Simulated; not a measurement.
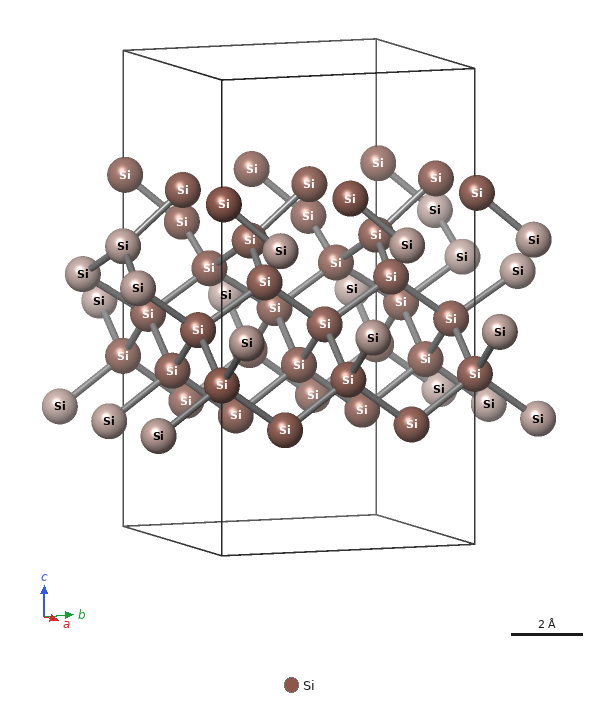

The starting structure (ball-and-stick view of the 1 × 2 repeat of the cell, with the vacuum cut short, seen slightly off an axis; neighbours outside the cell are drawn fainter). An atom can appear more than once, as a periodic image. Near neighbours in the periodic cell (some may lie outside the picture): Si has 2 Si at 1.91 to 2.35 Å; Si has 4 Si at 1.91 to 2.43 Å; Si has 3 Si at 2.07 to 2.37 Å; Si has 1 Si at 2.09 to 2.33 Å.

Run report: Si, geometry relaxation (part 1 of 3)

Si (slab, 12 atoms in the cell), computed with DFT PBEsol, scalar-relativistic, plane waves, PAW, no spin polarisation.

The structure derives from an entry of the Crystallography Open Database. The input holds or restrains some coordinates. Forces given for the steps count only the free coordinates. It belongs to a series of runs on one base structure; here: upper atoms moved at random (sigma 0.25 Å), then relaxed.

Input:
```yaml
crystal:
  lattice:
    - [7.6834336566, 0.0, 0.0]
    - [0.0, 3.8417168283, 0.0]
    - [0.0, 0.0, 21.7912600517]
  atoms:
    - { symbol: Si, position: [0.5, 0.5, 0.3441746821] }
    - { symbol: Si, position: [0.0, 0.5, 0.3441746821] }
    - { symbol: Si, position: [0.5, 0.0, 0.4065048092] }
    - { symbol: Si, position: [0.0, 0.0, 0.4065048092] }
    - { symbol: Si, position: [0.748043045, 0.0090348346, 0.4690180349] }
    - { symbol: Si, position: [0.2417665224, 0.00844094, 0.4707034589] }
    - { symbol: Si, position: [0.7586992872, 0.5262620546, 0.5277729063] }
    - { symbol: Si, position: [0.2504204948, 0.4867491837, 0.526965395] }
    - { symbol: Si, position: [0.0576104463, 0.4193852158, 0.5810143341] }
    - { symbol: Si, position: [0.5244265116, 0.5909324941, 0.5731341792] }
    - { symbol: Si, position: [-0.011643121, 0.0252753166, 0.6425148127] }
    - { symbol: Si, position: [0.5618294993, 0.0338779145, 0.6447945766] }
basis:
  ecutwfc: 420
kpoints:
  mp_grid: { grid: [5, 9, 1] }
hamiltonian:
  xc: pbesol
scf:
  occupations: { method: gaussian, width: 0.05 }
output:
  forces: true
  eigenvalues: true
  write_density: true
  write_potential: true
  elf: true
  volumetric_format: npy
relax:
  adjacent_minimum: "off"
  f_tol: 0.02
  max_steps: 90
  constraints: [{ sites: [0, 1, 2, 3] }]
efield:
  axis: 3
  dipole_correction: true
  ramp_width: 0.04
```

Machine: 2 threads of Arm Neoverse V1, 24 GiB of memory available, shared host.

Command:
```bash
dft run input.yaml --threads 2 --pin off --max-ram 5120MiB --backend cpu --events-out ev --progress --plain --runs-dir out
```

The program's output:
```
Engine: dft, aarch64-unknown-linux-gnu
Pseudopotentials: kind: paw
Pseudopotential: Si, paw, valence charge 4, recommended cutoff 420 eV (normal), Si.paw
Functional definition: PBEsol
  exchange = pbesol_x
  correlation = pbesol_c
Crystal: 12 atoms, lattice volume = 643.225 Å³
Basis set: ecut = 420 eV, 12605 PW (Γ), exchange–correlation on 108×54×300 points (8 copies of the dense FFT grid, shifted against one another)
Bands: 36, of which v1, the nominal top of the filled ones, is band 24 counted from 1 (23 counted from 0)
Symmetry: 1 space group operations
Space group: P1 (ITA 1), of the structure as read, at distance tolerance 8.6e-5 Å
k-points: 23 of 45 (time reversal used)
Non-local potential: Si, projectors of the file, l = 0: 2, l = 1: 2, l = 2: 2
PAW form: soft (Blöchl's): semilocal exchange-correlation on the pseudo side does not see the compensation charge
PAW frozen core: Si, regenerated for the run's functional, and the local potential with it (the file was generated under x = pbe(κ = 0.804, μ = 0.2195149727645171), c = pbe(β = 0.06672455060314922))
PAW one-centre angular grid: Si, 110 points (default); XC on 64 Gauss nodes
Initial density: superposition of atomic densities (neutral atoms: chi_scale 0, normalization atom), corrected by the library's trained network
Initial wavefunctions: pseudopotential atomic-orbital guess
Functional: x = pbesol(κ = 0.804, μ = 0.12345679012345678), c = pbesol(β = 0.046)
SCF iter   1: F=—  HF=-7446.661985 eV  |F-HF|=—  |Δ(HF+E_count)|=         —  Δρ=2.52e-3  dr2=3.36e-1  ethr=1.77e-3  p=0.040 e·Å  D=1.13e-2 V/Å  ΔV_dip=-0.25 eV  dr2_dipole=1.35e-1  V_vac-E_F(+/−)=5.15/5.40 eV  ⟨swp⟩=8.9  Hψ=5322  notcnv=0  defer=38
efield: sawtooth ramp at fractional position 0.9745 (placed from the atoms, in the widest stretch of the axis that holds none; the zero of the levels goes with the place), width 0.0400; the density the first Hamiltonian is built on has a dipole p = 0.040 e·Å; the dipole correction subtracts the counter field D = 1.13e-2 V/Å, which shifts the + side's vacuum level by -0.25 eV against the − side's; the planar-averaged density in the ramp window peaks in size at 2.3e-5 e/Å³
preconditioner: auto → LDOS  [metal: Δε(μ)=0.010 eV  Ē_g=6.976 eV  σ=0.050 eV  W_gap=0.11  n_scr=54 (ndim 8)  ℏωp=10.1 eV  f_vac=0.514  D(μ)=10.91/eV (n_scr^D=54)  β→1.0]
SCF iter   2: F=—  HF=-7446.643126 eV  |F-HF|=—  |Δ(HF+E_count)|=   1.89e-2  Δρ=9.82e-4  dr2=4.06e-2  ethr=6.99e-4  p=0.055 e·Å  D=1.55e-2 V/Å  ΔV_dip=-0.34 eV  dr2_dipole=1.22e-2  V_vac-E_F(+/−)=5.12/5.46 eV  ⟨swp⟩=1.3  Hψ=1018  notcnv=0  defer=85
SCF iter   3: F=—  HF=-7446.642512 eV  |F-HF|=—  |Δ(HF+E_count)|=   6.13e-4  Δρ=6.18e-4  dr2=9.54e-3  ethr=8.46e-5  p=0.059 e·Å  D=1.67e-2 V/Å  ΔV_dip=-0.36 eV  dr2_dipole=1.96e-3  V_vac-E_F(+/−)=5.09/5.46 eV  ⟨swp⟩=2.5  Hψ=1242  notcnv=0  defer=132
SCF iter   4: F=—  HF=-7446.641118 eV  |F-HF|=—  |Δ(HF+E_count)|=   1.39e-3  Δρ=1.82e-4  dr2=9.21e-4  ethr=1.99e-5  p=0.061 e·Å  D=1.72e-2 V/Å  ΔV_dip=-0.37 eV  dr2_dipole=8.50e-5  V_vac-E_F(+/−)=5.09/5.46 eV  ⟨swp⟩=2.6  Hψ=1236  notcnv=0  defer=132
SCF iter   5: F=—  HF=-7446.641020 eV  |F-HF|=—  |Δ(HF+E_count)|=   9.82e-5  Δρ=6.49e-5  dr2=1.28e-4  ethr=1.92e-6  p=0.061 e·Å  D=1.73e-2 V/Å  ΔV_dip=-0.38 eV  dr2_dipole=1.48e-7  V_vac-E_F(+/−)=5.08/5.46 eV  ⟨swp⟩=2.2  Hψ=1276  notcnv=0  defer=132
SCF iter   6: F=—  HF=-7446.641009 eV  |F-HF|=—  |Δ(HF+E_count)|=   1.12e-5  Δρ=2.47e-5  dr2=2.11e-5  ethr=2.66e-7  p=0.061 e·Å  D=1.73e-2 V/Å  ΔV_dip=-0.38 eV  dr2_dipole=3.64e-7  V_vac-E_F(+/−)=5.08/5.46 eV  ⟨swp⟩=2.3  Hψ=1184  notcnv=0  defer=132
iter 7 did not close the SCF: its close was put off until two iterations running show no level that it waits for move by more than its bar (scf_convergence_deferred on its scf_iter line)
SCF iter   7: F=-7446.641006 eV  HF=-7446.641008 eV  |F-HF|=2.24e-6  |Δ(HF+E_count)|=   7.04e-7  Δρ=8.47e-6  dr2=2.58e-6  ethr=2.08e-8  p=0.061 e·Å  D=1.72e-2 V/Å  ΔV_dip=-0.38 eV  dr2_dipole=4.23e-7  V_vac-E_F(+/−)=5.08/5.46 eV  ⟨swp⟩=24.7  Hψ=9365  notcnv=0
SCF iter   8: F=-7446.641008 eV  HF=-7446.641008 eV  |F-HF|=1.87e-7  |Δ(HF+E_count)|=   7.33e-8  Δρ=2.81e-6  dr2=2.92e-7  ethr=5.37e-9  p=0.061 e·Å  D=1.72e-2 V/Å  ΔV_dip=-0.38 eV  dr2_dipole=9.40e-8  V_vac-E_F(+/−)=5.08/5.46 eV  ⟨swp⟩=10.5  Hψ=6741  notcnv=0
SCF 1 converged in 8 iterations: F = -7446.641008 eV  dr2 = 2.92e-7
  greatest PAW one-centre occupation: 0.714 electrons in one spin orbital (limit 2), on the Si atom at site 11 (counted from 0), in its partial waves of l = 0
relax step   1: F+E_penalty+E_count = -7446.64100774 eV  Δ(F+E_penalty+E_count) = +0.000e0 eV  max|allowed force component| = 7.132e0 eV/Å  Δτ_max = 0.0000 Å  (8 SCF iters, dr2 threshold 1.00e-5 eV, accepted)
Initial density: handed on by an earlier stage of this run
Initial wavefunctions: those handed on with the density
iter 1 solved again at ethr=1.14e-3 eV; its pass at ethr=3.10e-3 eV (dr2=5.47e-1 eV) is discarded
SCF iter   1: F=—  HF=-7449.664342 eV  |F-HF|=—  |Δ(HF+E_count)|=         —  Δρ=6.99e-3  dr2=5.22e-1  ethr=1.14e-3  p=0.061 e·Å  D=1.72e-2 V/Å  ΔV_dip=-0.38 eV  dr2_dipole=1.21e-3  V_vac-E_F(+/−)=5.06/5.44 eV  ⟨swp⟩=1.1  Hψ=3753  notcnv=0  defer=121
efield: sawtooth ramp at fractional position 0.9745 (handed on by an earlier solve), width 0.0400; the density the first Hamiltonian is built on has a dipole p = 0.061 e·Å; the dipole correction subtracts the counter field D = 1.72e-2 V/Å, which shifts the + side's vacuum level by -0.38 eV against the − side's; the planar-averaged density in the ramp window peaks in size at 9.4e-8 e/Å³
preconditioner: auto → LDOS  [metal: Δε(μ)=0.024 eV  Ē_g=7.016 eV  σ=0.050 eV  W_gap=0.26  n_scr=54 (ndim 8)  ℏωp=10.1 eV  f_vac=0.515  D(μ)=8.82/eV (n_scr^D=28)  β→1.0]
SCF iter   2: F=—  HF=-7449.595157 eV  |F-HF|=—  |Δ(HF+E_count)|=   6.92e-2  Δρ=4.33e-3  dr2=3.23e-1  ethr=1.09e-3  p=0.076 e·Å  D=2.14e-2 V/Å  ΔV_dip=-0.47 eV  dr2_dipole=1.66e-2  V_vac-E_F(+/−)=4.96/5.42 eV  ⟨swp⟩=3.0  Hψ=1516  notcnv=0  defer=121
SCF iter   3: F=—  HF=-7449.511321 eV  |F-HF|=—  |Δ(HF+E_count)|=   8.38e-2  Δρ=5.52e-4  dr2=5.76e-3  ethr=6.72e-4  p=0.075 e·Å  D=2.11e-2 V/Å  ΔV_dip=-0.46 eV  dr2_dipole=3.22e-4  V_vac-E_F(+/−)=4.98/5.44 eV  ⟨swp⟩=3.0  Hψ=1439  notcnv=0  defer=128
SCF iter   4: F=—  HF=-7449.510745 eV  |F-HF|=—  |Δ(HF+E_count)|=   5.76e-4  Δρ=1.80e-4  dr2=5.31e-4  ethr=1.20e-5  p=0.078 e·Å  D=2.20e-2 V/Å  ΔV_dip=-0.48 eV  dr2_dipole=9.38e-6  V_vac-E_F(+/−)=4.96/5.44 eV  ⟨swp⟩=2.0  Hψ=1424  notcnv=0  defer=131
SCF iter   5: F=-7449.510652 eV  HF=-7449.510685 eV  |F-HF|=3.34e-5  |Δ(HF+E_count)|=   6.03e-5  Δρ=6.54e-5  dr2=6.86e-5  ethr=2.08e-7  p=0.079 e·Å  D=2.23e-2 V/Å  ΔV_dip=-0.49 eV  dr2_dipole=3.93e-7  V_vac-E_F(+/−)=4.95/5.44 eV  ⟨swp⟩=24.5  Hψ=10466  notcnv=0
SCF 2 converged in 5 iterations: F = -7449.510652 eV  dr2 = 6.86e-5
[... from here on the iterations of each SCF are left out, up to the last one ...]
relax step   2: F+E_penalty+E_count = -7449.51065183 eV  Δ(F+E_penalty+E_count) = -2.870e0 eV  max|allowed force component| = 2.008e0 eV/Å  Δτ_max = 0.1937 Å  (5 SCF iters, dr2 threshold 1.00e-4 eV, accepted)
efield: sawtooth ramp at fractional position 0.9745 (handed on by an earlier solve), width 0.0400; the density the first Hamiltonian is built on has a dipole p = 0.079 e·Å; the dipole correction subtracts the counter field D = 2.23e-2 V/Å, which shifts the + side's vacuum level by -0.49 eV against the − side's; the planar-averaged density in the ramp window peaks in size at 2.0e-7 e/Å³
preconditioner: auto → LDOS  [metal: Δε(μ)=0.006 eV  Ē_g=7.094 eV  σ=0.050 eV  W_gap=0.07  n_scr=54 (ndim 8)  ℏωp=10.1 eV  f_vac=0.520  D(μ)=6.91/eV (n_scr^D=22)  β→1.0]
SCF 3 converged in 6 iterations: F = -7450.544723 eV  dr2 = 5.57e-5
relax step   3: F+E_penalty+E_count = -7450.54472328 eV  Δ(F+E_penalty+E_count) = -1.034e0 eV  max|allowed force component| = 1.194e0 eV/Å  Δτ_max = 0.1984 Å  (6 SCF iters, dr2 threshold 1.00e-4 eV, accepted)
efield: sawtooth ramp at fractional position 0.9745 (handed on by an earlier solve), width 0.0400; the density the first Hamiltonian is built on has a dipole p = 0.132 e·Å; the dipole correction subtracts the counter field D = 3.72e-2 V/Å, which shifts the + side's vacuum level by -0.81 eV against the − side's; the planar-averaged density in the ramp window peaks in size at 7.9e-8 e/Å³
preconditioner: auto → LDOS  [insulator: Δε(μ)=0.085 eV  Ē_g=7.145 eV  σ=0.050 eV  W_gap=0.51  n_scr=54 (ndim 8)  ℏωp=10.1 eV  f_vac=0.523  D(μ)=3.51/eV (n_scr^D=12)  ε∞_Penn≈3.0  β→1.0]
SCF 4 converged in 5 iterations: F = -7450.978656 eV  dr2 = 1.03e-5
relax step   4: F+E_penalty+E_count = -7450.97865615 eV  Δ(F+E_penalty+E_count) = -4.339e-1 eV  max|allowed force component| = 4.552e-1 eV/Å  Δτ_max = 0.1950 Å  (5 SCF iters, dr2 threshold 1.00e-4 eV, accepted)
efield: sawtooth ramp at fractional position 0.9745 (handed on by an earlier solve), width 0.0400; the density the first Hamiltonian is built on has a dipole p = 0.164 e·Å; the dipole correction subtracts the counter field D = 4.60e-2 V/Å, which shifts the + side's vacuum level by -1.00 eV against the − side's; the planar-averaged density in the ramp window peaks in size at 4.3e-7 e/Å³
preconditioner: auto → LDOS  [insulator: Δε(μ)=0.097 eV  Ē_g=7.140 eV  σ=0.050 eV  W_gap=0.64  n_scr=54 (ndim 8)  ℏωp=10.1 eV  f_vac=0.521  D(μ)=3.62/eV (n_scr^D=16)  ε∞_Penn≈3.0  β→1.0]
SCF 5 converged in 6 iterations: F = -7451.063824 eV  dr2 = 5.51e-6
  Residual-converged pass: ⟨swp⟩=1.0  Hψ=921  notcnv=0  max |occ|·‖R‖ = 7.1e-9 eV (tolerance 1.0e-8 eV)  dr2=5.51e-6  dr2_onsite=1.63e-8  max |Δocc| = 8.2e-11
relax step   5: F+E_penalty+E_count = -7451.06382399 eV  Δ(F+E_penalty+E_count) = -8.517e-2 eV  max|allowed force component| = 2.262e-1 eV/Å  Δτ_max = 0.2000 Å  (6 SCF iters, dr2 threshold 3.01e-5 eV, accepted)
efield: sawtooth ramp at fractional position 0.9745 (handed on by an earlier solve), width 0.0400; the density the first Hamiltonian is built on has a dipole p = 0.173 e·Å; the dipole correction subtracts the counter field D = 4.85e-2 V/Å, which shifts the + side's vacuum level by -1.06 eV against the − side's; the planar-averaged density in the ramp window peaks in size at 1.6e-7 e/Å³
eigensolver tolerance schedule calibrated: the retry pair's looser diagonalisation under-reported the residual by θ = 0.32 (0.48/decade); ethr = c·dr2/N_el runs at the constant in force after the calibration composes with the one it found (an armed cap, an earlier calibration), c = 4.3e-3
preconditioner: auto → LDOS  [metal: Δε(μ)=0.034 eV  Ē_g=7.135 eV  σ=0.050 eV  W_gap=0.37  n_scr=54 (ndim 8)  ℏωp=10.1 eV  f_vac=0.519  D(μ)=7.89/eV (n_scr^D=28)  β→1.0]
SCF 6 converged in 6 iterations: F = -7451.084342 eV  dr2 = 3.43e-6
relax step   6: F+E_penalty+E_count = -7451.08434229 eV  Δ(F+E_penalty+E_count) = -2.052e-2 eV  max|allowed force component| = 1.770e-1 eV/Å  Δτ_max = 0.2000 Å  (6 SCF iters, dr2 threshold 7.43e-6 eV, accepted)
efield: sawtooth ramp at fractional position 0.9745 (handed on by an earlier solve), width 0.0400; the density the first Hamiltonian is built on has a dipole p = 0.161 e·Å; the dipole correction subtracts the counter field D = 4.52e-2 V/Å, which shifts the + side's vacuum level by -0.99 eV against the − side's; the planar-averaged density in the ramp window peaks in size at 1.4e-7 e/Å³
preconditioner: auto → LDOS  [metal: Δε(μ)=0.043 eV  Ē_g=7.157 eV  σ=0.050 eV  W_gap=0.43  n_scr=54 (ndim 8)  ℏωp=10.1 eV  f_vac=0.523  D(μ)=5.08/eV (n_scr^D=22)  β→1.0]
SCF 7 converged in 7 iterations: F = -7451.085851 eV  dr2 = 1.14e-6
relax step   7: F+E_penalty+E_count = -7451.08585083 eV  Δ(F+E_penalty+E_count) = -1.509e-3 eV  max|allowed force component| = 1.472e-1 eV/Å  Δτ_max = 0.1271 Å  (7 SCF iters, dr2 threshold 7.73e-6 eV, accepted)
efield: sawtooth ramp at fractional position 0.9745 (handed on by an earlier solve), width 0.0400; the density the first Hamiltonian is built on has a dipole p = 0.172 e·Å; the dipole correction subtracts the counter field D = 4.85e-2 V/Å, which shifts the + side's vacuum level by -1.06 eV against the − side's; the planar-averaged density in the ramp window peaks in size at 1.4e-7 e/Å³
eigensolver tolerance schedule calibrated: the retry pair's looser diagonalisation under-reported the residual by θ = 0.16 (0.16/decade); ethr = c·dr2/N_el runs at the constant in force after the calibration composes with the one it found (an armed cap, an earlier calibration), c = 3.7e-2
preconditioner: auto → LDOS  [metal: Δε(μ)=0.017 eV  Ē_g=7.151 eV  σ=0.050 eV  W_gap=0.19  n_scr=54 (ndim 8)  ℏωp=10.1 eV  f_vac=0.521  D(μ)=9.77/eV (n_scr^D=36)  β→1.0]
SCF 8 converged in 7 iterations: F = -7451.096041 eV  dr2 = 6.93e-6
relax step   8: F+E_penalty+E_count = -7451.09604134 eV  Δ(F+E_penalty+E_count) = -1.019e-2 eV  max|allowed force component| = 1.353e-1 eV/Å  Δτ_max = 0.0775 Å  (7 SCF iters, dr2 threshold 1.33e-5 eV, accepted)
efield: sawtooth ramp at fractional position 0.9745 (handed on by an earlier solve), width 0.0400; the density the first Hamiltonian is built on has a dipole p = 0.158 e·Å; the dipole correction subtracts the counter field D = 4.45e-2 V/Å, which shifts the + side's vacuum level by -0.97 eV against the − side's; the planar-averaged density in the ramp window peaks in size at 1.5e-7 e/Å³
preconditioner: auto → LDOS  [insulator: Δε(μ)=0.058 eV  Ē_g=7.130 eV  σ=0.050 eV  W_gap=0.57  n_scr=54 (ndim 8)  ℏωp=10.1 eV  f_vac=0.519  D(μ)=6.69/eV (n_scr^D=22)  ε∞_Penn≈3.0  β→1.0]
SCF 9 converged in 7 iterations: F = -7451.151462 eV  dr2 = 2.35e-6
  Residual-converged pass: ⟨swp⟩=1.0  Hψ=920  notcnv=0  max |occ|·‖R‖ = 7.1e-9 eV (tolerance 1.0e-8 eV)  dr2=2.35e-6  dr2_onsite=1.35e-8  max |Δocc| = 1.4e-10
```

The PBEsol relaxation behind this (12 atoms in its input) took 8.4 min on 2 threads of Arm Neoverse V1. The machine was shared with other jobs. The program was a development build.
